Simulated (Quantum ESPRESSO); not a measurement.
# Optical response of AgI (Iodargyrite), part 3 of 3

Aim: the dielectric function of AgI (Iodargyrite), and the optical constants that follow from it. The cell comes from an older database entry, whose edges can differ from later determinations, mostly by under a per cent.

Quantum ESPRESSO 7.5; DFT, PBE, plane waves with norm-conserving potentials (PseudoDojo), scalar-relativistic, independent-particle optical response without local fields and without the non-local commutator.

So far. Step 2 (Ground state): There is a gap, 1.37 eV on this mesh (points off the mesh can give less), so no carriers' term is needed.

The database entry behind the starting cell is an old determination (1935), so it need not match the best structure at ambient conditions.

**5. Dielectric function**

The spectrum is a sum over vertical transitions between filled and empty bands at the fixed density, so many empty bands are needed.

This step: DFT, PBE, plane waves with norm-conserving potentials (PseudoDojo), scalar-relativistic, independent-particle optical response without local fields and without the non-local commutator (Quantum ESPRESSO 7.5).

File epsilon.in:

```
&inputpp
  prefix = 'x'
  outdir = './tmp'
  calculation = 'eps'
/
&energy_grid
  smeartype = 'gauss'
  intersmear = 0.3
  wmin = 0.0
  wmax = 22
  nw = 500
/
```

Started as:

```console
$ mpirun -n 4 epsilon.x -nk 4 -in epsilon.in
```

Output:

```text
[banner, memory and clock lines left out]

     Broadcasting variables...

     IMPORTANT: XC functional enforced from input :
     Exchange-correlation= PBE
                           (   1   4   3   4   0   0   0)
     Any further DFT definition will be discarded

     G-vector sticks info

     Fermi energy [eV] is:  5.60602
     The system is a dielectric...
     metallic system: redefining wmin =     0.000000

     Performing eps calculation...

     xx,yy,zz plasmon frequences [eV] are:    14.259043565   14.259043362   14.273958858
```

The job ended after 6 s (4 MPI ranks of Arm Neoverse V1, shared host; peak memory 0.09 GiB).

Read-outs, printed or worked out from the files:

* electronic dielectric constant ε∞, mean over x, y and z (by symmetry where fewer were run): 5.125
* main peak of Im epsilon, first axis: 6.116 eV

Some rows of epsi_x.dat:

```text
# energy grid [eV]     epsi_x  epsi_y  epsi_z
#
    0.176352705    0.013022227    0.013022227    0.014061423
    1.234468938    0.437209559    0.437209558    0.410400257
    2.292585170    0.769092534    0.769092531    0.828647084
    3.350701403    2.150747927    2.150747924    2.025208149
    4.408817635    3.902578420    3.902578415    3.873838657
    5.466933868    4.184949922    4.184949916    3.823702921
    6.525050100    6.636321917    6.636321909    5.565449638
    7.583166333    5.425083066    5.425083056    5.319216410
    8.641282565    2.639646769    2.639646758    2.690182440
    9.699398798    1.742134356    1.742134343    1.829805591
   10.757515030    1.386623888    1.386623872    1.244142750
   11.815631263    0.986812089    0.986812070    0.990204782
   12.873747495    0.905445006    0.905444985    0.889372625
   13.931863727    0.821633042    0.821633018    0.902129310
   14.989979960    0.856280662    0.856280633    0.972676852
   16.048096192    0.763579420    0.763579387    0.739832120
   17.106212425    0.610061523    0.610061484    0.564783864
   18.164328657    0.462846395    0.462846348    0.440879724
   19.222444890    0.427876611    0.427876554    0.460990883
   20.280561122    0.436144653    0.436144584    0.400540216
   21.338677355    0.359928861    0.359928775    0.385071779
```

The Im ε has structure finer than the step of the table below, so its rows give means over 1 eV, whole bins alone (the curve runs from 0 to 22 eV). Peaks (eV: height): E ∥ x or y 6.1: 8.03, 7.1: 7.23; E ∥ z 2.1: 1.86, 4.0: 5.13, 5.0: 5.46, 6.2: 8.72, 6.9: 7.14.

Values under the direct gap are tails of Lorentzian lines. Table of Im ε by photon energy; means over each step:

```csv
photon energy (eV),E ∥ x or y,E ∥ z
1,0.265,0.283
2,0.725,0.899
3,1.57,1.55
4,3.24,3.54
5,3.93,4.36
6,6.54,6.56
7,6.52,6.37
8,4.15,4.13
9,2.54,2.71
10,1.73,1.73
11,1.33,1.17
12,0.952,0.927
13,0.871,0.821
14,0.812,0.854
15,0.843,0.876
16,0.761,0.721
17,0.616,0.579
18,0.485,0.471
19,0.438,0.471
20,0.434,0.398
21,0.394,0.388
```

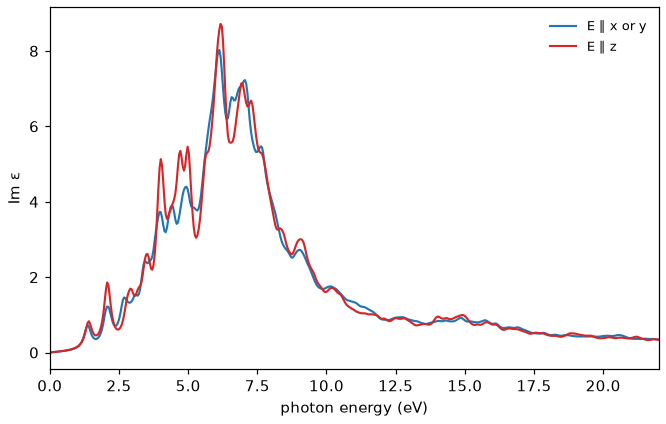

Im ε, plotted against photon energy.

Table of Re ε by photon energy:

```csv
photon energy (eV),E ∥ x or y,E ∥ z
0,5.08,5.22
2,5.85,6.17
4,5.66,6.35
6,4.69,5.26
8,-1.55,-1.69
10,-0.498,-0.686
12,-0.139,-0.105
14,0.327,0.401
16,0.244,0.219
18,0.331,0.339
20,0.505,0.477
22,0.525,0.530
```

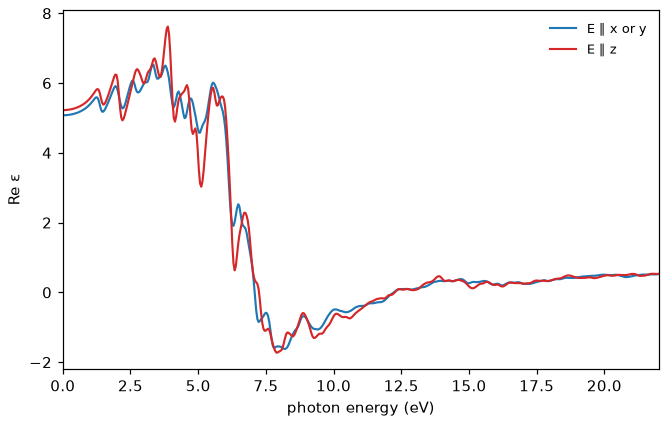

Re ε against photon energy.

The reflectivity at normal incidence has structure finer than the step of the table below, so its rows give means over 2 eV, whole bins alone (the curve runs from 0 to 22 eV). Peaks (eV: height): E ∥ x or y 6.2: 33.1, 7.8: 39.4, 9.5: 35.1; E ∥ z 4.0: 26.1, 4.7: 25.4, 6.3: 36.0, 7.9: 40.1, 9.3: 37.4, 15.1: 14.2.

Reflectivity at normal incidence against photon energy; means over each step:

```csv
photon energy (eV),E ∥ x or y (%),E ∥ z (%)
2,16.8,17.3
4,20.9,22.3
6,27.9,27.3
8,36.1,35.8
10,29.8,33.2
12,20.2,20.0
14,10.7,10.4
16,10.4,11.2
18,7.71,7.23
20,4.72,4.88
```

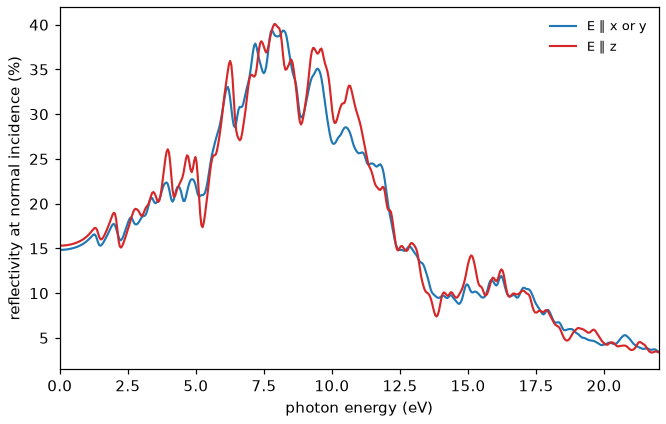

Reflectivity at normal incidence against photon energy.

The loss function −Im 1/ε at q → 0 has structure finer than the step of the table below, so its rows give means over 1 eV, whole bins alone (the curve runs from 0 to 22 eV). Peaks (eV: height): E ∥ x or y 13.5: 1.22, 17.4: 1.51; E ∥ z 13.2: 1.32, 17.3: 1.52, 19.6: 1.22.

Values under the direct gap are tails of Lorentzian lines. Table of loss function −Im 1/ε at q → 0 by energy loss; means over each step:

```csv
energy loss (eV),E ∥ x or y,E ∥ z
1,0.00907,0.00889
2,0.0228,0.0280
3,0.0395,0.0361
4,0.0723,0.0700
5,0.0940,0.109
6,0.106,0.106
7,0.149,0.150
8,0.220,0.222
9,0.346,0.323
10,0.509,0.475
11,0.695,0.744
12,1.03,1.06
13,1.13,1.18
14,1.08,0.999
15,1.04,1.07
16,1.19,1.26
17,1.37,1.41
18,1.35,1.33
19,1.15,1.14
20,1.00,1.08
21,1.03,0.970
```

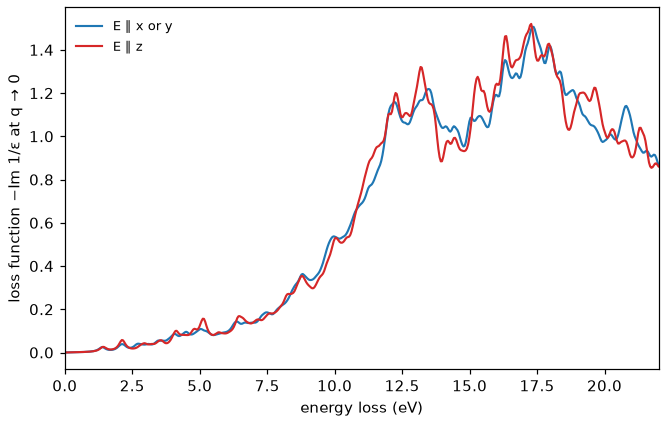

Loss function −Im 1/ε at q → 0 against energy loss.

The refractive index n and extinction k by photon energy:

```csv
photon energy (eV),"n, E ∥ x or y","k, E ∥ x or y","n, E ∥ z","k, E ∥ z"
0.0,2.25,0,2.29,0
2.5,2.45,0.179,2.40,0.129
5.0,2.34,0.912,2.29,1.18
7.5,1.54,1.72,1.51,1.83
10.0,0.804,1.07,0.730,1.10
12.5,0.715,0.646,0.706,0.645
15.0,0.760,0.560,0.759,0.636
17.5,0.668,0.384,0.692,0.374
20.0,0.766,0.286,0.738,0.259
```

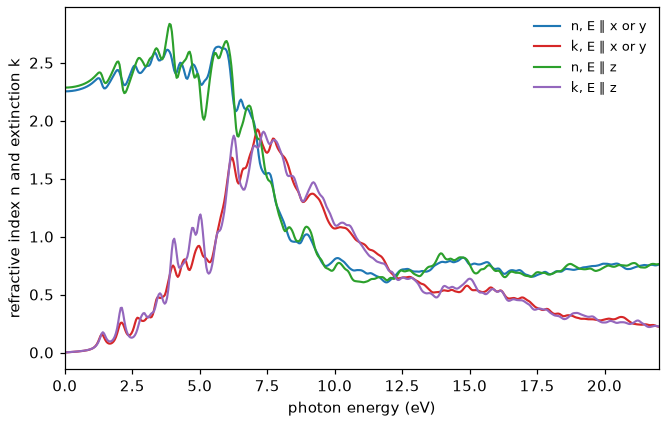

Refractive index n and extinction k, plotted against photon energy.

Optical constants at common wavelengths, from n + ik = √ε:

```csv
wavelength (nm),n xy,k xy,R (%) xy,1/α xy,n z,k z,R (%) z,1/α z
1064,2.35,0.064,16.3,1.3 µm,2.39,0.061,16.9,1.4 µm
800,2.29,0.091,15.4,697 nm,2.33,0.118,16.1,539 nm
633,2.44,0.180,17.7,280 nm,2.51,0.235,18.9,214 nm
532,2.34,0.154,16.3,275 nm,2.29,0.160,15.5,264 nm
405,2.47,0.304,18.6,106 nm,2.49,0.304,18.8,106 nm
365,2.57,0.459,20.6,63 nm,2.62,0.433,21.2,67 nm
193,2.12,1.463,28.6,10 nm,1.86,1.576,30.2,9.7 nm
```

Below the direct gap, k and the depth come from the tails of the Lorentzian lines, not from transitions.

Rows near the edge hang on the gap, which this functional as a rule makes too small, and phonon-assisted absorption is left out.

**6. Results**

```json
{
 "electronic dielectric constant ε∞, mean over x, y and z (by symmetry where fewer were run) (independent particles)": "5.12",
 "main peak of Im epsilon, first axis": "6.12 eV"
}
```

At this level (PBE, independent particles) AgI has a mean ε∞ = 5.12 and n = 2.29 at 1550 nm (E ∥ x), and Im ε peaks at 6.1 eV (E ∥ x). Distinct maxima of Im ε, read by a parabola through the highest points, lie at 4.41 eV (3.9), 4.92 eV (4.4), 6.12 eV (8.0) and 7.04 eV (7.2) for E ∥ x or y. The static values by axis are 5.08 (xy), 5.22 (z). Excitons and phonon-assisted transitions are missing, and so are local fields; PBE gaps are as a rule too small, which pulls the onset down and ε∞ up. Spin-orbit coupling is left out although heavy atoms are present. epsilon.x leaves out the commutator of the non-local potential, so its intensities are off, as a rule too high. The sum runs over mesh points, so small or evenly spaced maxima can still be ripples of the mesh. The mesh misses the corner K of the hexagonal zone, so gaps read from it can be too wide where band edges lie there.

[Machine, clock, banner and «Message from routine» lines are left out of the logs.]

[Logs are printed without paths, hosts, clocks, repeated set-up lines and the standing remarks that a program may print on its own settings, such as how far it seeks lower states.]

[Hosts, paths, dates, database ids (printed as entryN), source tags and the programs' standing remarks are cut or masked in the printed files.]
